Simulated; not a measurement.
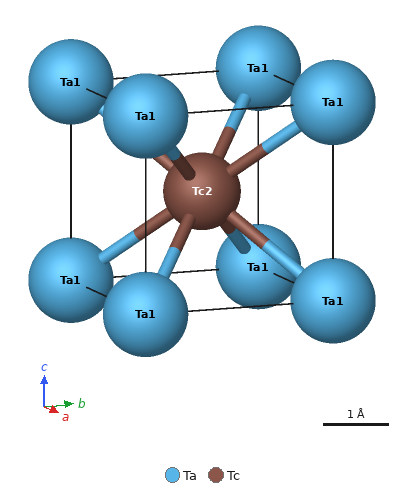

Fig. 1: The structure (ball-and-stick view of the cell of the calculation, seen slightly off an axis; atoms are numbered from 1 in the order of the input).

# Single-point calculation of TaTc

System: TaTc (Pm-3m, 2 atoms in the cell).
Method: DFT PBEsol, scalar-relativistic, plane waves, PAW, no spin polarisation.

The structure derives from an entry of the Crystallography Open Database. It belongs to a series of runs on one base structure; here: volume 15.326 Å³/atom. Figures and captions count atoms from 1; the log counts them from 0 in places.

## The program's output
```
Engine: dft, x86_64-unknown-linux-gnu
Pseudopotentials: kind: paw
Pseudopotential: Ta, paw, valence charge 13, recommended cutoff 420 eV (normal), Ta.paw
Pseudopotential: Tc, paw, valence charge 15, recommended cutoff 500 eV (normal), Tc.paw
Functional definition: PBEsol
  exchange = pbesol_x
  correlation = pbesol_c
Crystal: 2 atoms, lattice volume = 30.652 Å³
Basis set: ecut = 600 eV, 1021 PW (Γ), exchange–correlation on 60×60×60 points (8 copies of the dense FFT grid, shifted against one another)
Bands: 18, of which v1, the nominal top of the filled ones, is band 14 counted from 1 (13 counted from 0)
Symmetry: 48 space group operations
Space group: Pm-3m (ITA 221), of the structure as read, at distance tolerance 3.1e-5 Å
k-points: 56 of 1000
Non-local potential: Ta, projectors of the file, l = 0: 3, l = 1: 2, l = 2: 2, l = 3: 1
Non-local potential: Tc, projectors of the file, l = 0: 3, l = 1: 3, l = 2: 2, l = 3: 2
PAW form: soft (Blöchl's): semilocal exchange-correlation on the pseudo side does not see the compensation charge
PAW frozen core: Ta, regenerated for the run's functional, and the local potential with it (the file was generated under x = pbe(κ = 0.804, μ = 0.2195149727645171), c = pbe(β = 0.06672455060314922))
PAW frozen core: Tc, regenerated for the run's functional, and the local potential with it (the file was generated under x = pbe(κ = 0.804, μ = 0.2195149727645171), c = pbe(β = 0.06672455060314922))
PAW one-centre angular grid: Ta, 590 points (default); XC on 64 Gauss nodes
PAW one-centre angular grid: Tc, 590 points (default); XC on 64 Gauss nodes
Initial density: superposition of atomic densities (chi_scale 0.1, normalization cell, long waves kept (reshape's long-wave potential 0.00 eV rms))
Initial wavefunctions: pseudopotential atomic-orbital guess
Functional: x = pbesol(κ = 0.804, μ = 0.12345679012345678), c = pbesol(β = 0.046)
SCF iter   1: F=—  HF=-15145.491103 eV  |F-HF|=—  |Δ(HF+E_count)|=         —  Δρ=6.89e-2  dr2=9.88e-1  ethr=3.10e-3  ⟨swp⟩=5.4  Hψ=4254  notcnv=0
preconditioner: auto → none  [metal: Δε(μ)=0.048 eV  Ē_g=5.640 eV  σ=0.050 eV  W_gap=0.45  n_scr=6 (ndim 8)  ℏωp=23.2 eV  f_vac=0.000  D(μ)=0.49/eV (n_scr^D=0)  sad-step TF]
SCF iter   2: F=—  HF=-15145.241483 eV  |F-HF|=—  |Δ(HF+E_count)|=   2.50e-1  Δρ=3.78e-2  dr2=2.92e-1  ethr=3.10e-3  ⟨swp⟩=2.1  Hψ=1692  notcnv=0  defer=3
SCF iter   3: F=—  HF=-15145.145018 eV  |F-HF|=—  |Δ(HF+E_count)|=   9.65e-2  Δρ=2.53e-3  dr2=8.49e-4  ethr=1.04e-3  ⟨swp⟩=2.7  Hψ=1912  notcnv=0  defer=3
SCF iter   4: F=—  HF=-15145.145112 eV  |F-HF|=—  |Δ(HF+E_count)|=   9.34e-5  Δρ=2.78e-4  dr2=1.11e-5  ethr=3.03e-6  ⟨swp⟩=2.0  Hψ=1367  notcnv=0  defer=3
SCF iter   5: F=—  HF=-15145.145111 eV  |F-HF|=—  |Δ(HF+E_count)|=   6.85e-7  Δρ=4.14e-5  dr2=3.97e-7  ethr=3.95e-8  ⟨swp⟩=2.0  Hψ=1736  notcnv=0  defer=3
SCF iter   6: F=-15145.145111 eV  HF=-15145.145111 eV  |F-HF|=1.84e-9  |Δ(HF+E_count)|=   9.56e-8  Δρ=3.31e-6  dr2=2.39e-9  ethr=3.57e-10  ⟨swp⟩=6.1  Hψ=4505  notcnv=0
SCF 1 converged in 6 iterations: F = -15145.145111 eV  dr2 = 2.39e-9
  greatest PAW one-centre occupation: 1.000 electrons in one spin orbital (limit 2), on the Ta atom at site 0 (counted from 0), in its partial waves of l = 0
SCF converged after 6 iterations
Free energy (F): -15145.145111 eV
Harris-Foulkes:  -15145.145111 eV  (|F-HF|=1.84e-9)
Internal energy: -15145.143933 eV  (E = F + TS)
E sigma→0 (E₀):  -15145.144522 eV
Entropy (-TS):   -0.001178 eV (-0.589 meV/atom)
Fermi energy:    21.897463 eV
--- Per-component energies (eV) ---
  E_band       = -130.450037
  E_kinetic    = 992.872601
  E_local      = -1716.178906  (includes V_loc(G=0)·N_el)
  E_nonlocal   = 305.706999
  E_hartree    = 512.192967
  E_xc         = -456.593356
  E_vxc        = -500.094856  (∫ρ·V_xc dr)
  E_paw        = -11492.272682  (= ΣΔE_a)
  E_vpaw       = -237.143023  (= ΣTr[D̂ρ^β])
  E_aug_tail   = 0.000002  (compensation charges beyond the density's cutoff)
  E_ewald      = -3291.312049
  E_core_change = 0.440491  (= ΣΔE_core)
  E_smearing   = -0.001178  (= −TS)
  E_closure    = 0.000000  (closes the sum)
  Σ components = -15145.145111   (vs F -15145.145111, Δ=0.00e0)
--- Forces (eV/Å), atoms counted from 1 ---
  atom   1  Ta    -0.00000000     0.00000000    -0.00000000
  atom   2  Tc     0.00000000     0.00000000    -0.00000000
  max |Σ_I F_I| component: 5.36e-29 eV/Å
--- Stress (GPa, compression-positive) ---
        6.195116      -0.000000       0.000000
       -0.000000       6.195116       0.000000
        0.000000       0.000000       6.195116
  P = ⅓ Tr σ = 6.1951 GPa (61.951 kbar)
--- Band table (eV; the first three rows and the last of 56) ---
  k-point 0: bands = ["-45.9155", "-44.6238", "-16.7376", "-16.7376", "-16.7376", "-12.2329", "-12.2329", "-12.2329", "13.5188", "16.3045", "16.3045", "20.5844", "20.5844", "20.5844", "24.0863", "24.0863", "27.2742", "27.2742"]
  k-point 1: bands = ["-45.9118", "-44.6250", "-16.7522", "-16.7322", "-16.7322", "-12.2753", "-12.2366", "-12.2366", "13.7587", "16.4274", "16.5032", "20.5620", "20.5620", "20.6767", "23.7576", "24.1996", "26.4268", "26.4268"]
  k-point 2: bands = ["-45.9020", "-44.6281", "-16.7898", "-16.7180", "-16.7180", "-12.3852", "-12.2465", "-12.2465", "14.4394", "16.7922", "17.0325", "20.5259", "20.5259", "20.9428", "22.8984", "24.4916", "25.0132", "25.0132"]
  k-point 55: bands = ["-45.8428", "-44.6072", "-16.8550", "-16.8550", "-16.8550", "-12.5991", "-12.5991", "-12.5991", "19.0151", "19.0151", "19.0151", "19.5672", "19.5672", "19.5672", "23.3608", "23.3608", "27.0435", "27.0435"]
```

The run was set up as follows.

## Input file
```yaml
crystal:
  lattice:
    - [3.1295811341, 0.0, 0.0]
    - [0.0, 3.1295811341, 0.0]
    - [0.0, 0.0, 3.1295811341]
  atoms:
    - { symbol: Ta, position: [0.0, 0.0, 0.0] }
    - { symbol: Tc, position: [0.5, 0.5, 0.5] }
basis:
  ecutwfc: 600
  ecutrho_ratio: 5
kpoints:
  mp_grid: { grid: [10, 10, 10] }
hamiltonian:
  xc: pbesol
scf:
  occupations: { method: gaussian, width: 0.05 }
output:
  forces: true
  stress: true
  eigenvalues: true
```

Command:
```bash
dft run input.yaml --threads 8 --pin off --max-ram 15360MiB --backend cpu --events-out ev --progress --plain --runs-dir out
```

## Results in brief

```json
{"quantity": "outcome", "value": "converged"}
{"quantity": "space group (tolerance 0.01 Å)", "value": "Pm-3m (221)"}
{"quantity": "electrons treated", "value": "28"}
{"quantity": "free energy", "value": "−15145.1451 eV"}
{"quantity": "Fermi energy", "value": "21.897 eV"}
{"quantity": "gap on the k-point mesh", "value": "none (metallic)"}
{"quantity": "pressure", "value": "6.20 GPa"}
{"quantity": "largest force (length of the vector)", "value": "under 0.001 eV/Å"}
{"quantity": "hardware", "value": "8 threads of AMD EPYC (Zen 3), 32 GiB of memory available, shared host"}
{"quantity": "wall time", "value": "0.56 s (CPU time 2.5 s)"}
{"quantity": "peak memory", "value": "0.45 GiB"}
```

## Remarks

Spin–orbit coupling is left out, which matters for Ta. The cell is under a pressure of 6.2 GPa at this level, so it is not at its equilibrium volume.
